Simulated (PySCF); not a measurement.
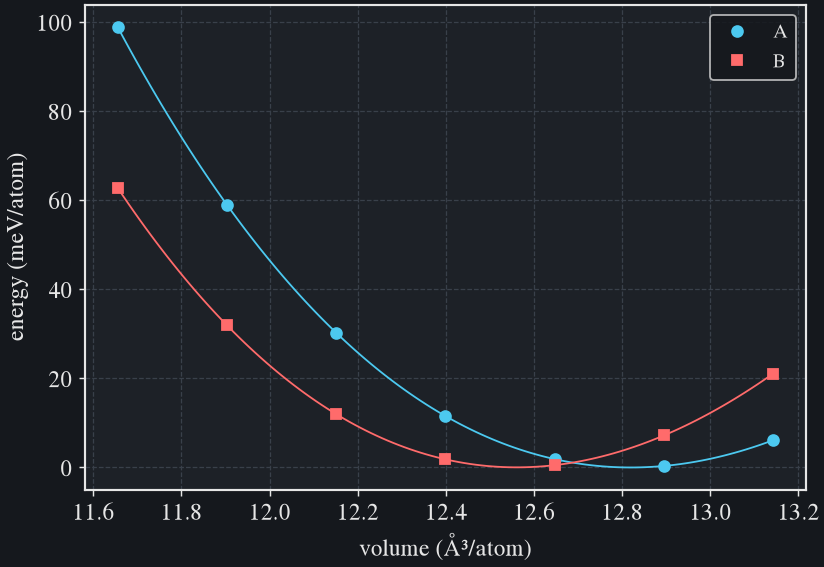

The figure compares two calculations of the energy against volume, each curve from its own zero. The first is for SiRu, space group Pm-3m (No. 221).

The cell holds 2 atoms.

How it was computed, with PySCF 2.14.0: periodic DFT in Gaussian orbitals, no spin polarisation; energies at scaled volumes of the given cell, shape and fractions fixed, counted from the fit's minimum, third-order Birch-Murnaghan fit. Level: PBE.

| setting | value |
| --- | --- |
| k mesh | 4×4×4 |
| occupations | Fermi–Dirac |
| smearing width | 0.05 eV |
| potentials | DZVP MOLOPT SR/GTH PBE |
| density cutoff | 83 Ha |
| program settings | basis Ru DZVP-MOLOPT-SR-GTH-q16, basis Si DZVP-MOLOPT-SR-GTH-q4 |

In the second, the level changes from PBE to PBEsol.

Which of A and B is the second calculation, and what did the change do?

B. The equilibrium volume falls from 12.82 to 12.56 Å³/atom (−2.0 %) and the bulk modulus rises from 252 to 270 GPa (+7.1 %).

For both, limits of the calculation: coarse k mesh.

V0 and the bulk modulus come from third-order Birch–Murnaghan fits.

Cost: two timed runs behind this (inputs of 2 atoms) took 1.9 min of wall time each, on 4 threads of AMD EPYC 7B13 (Zen 3). The hosts were shared, so the times are rough.
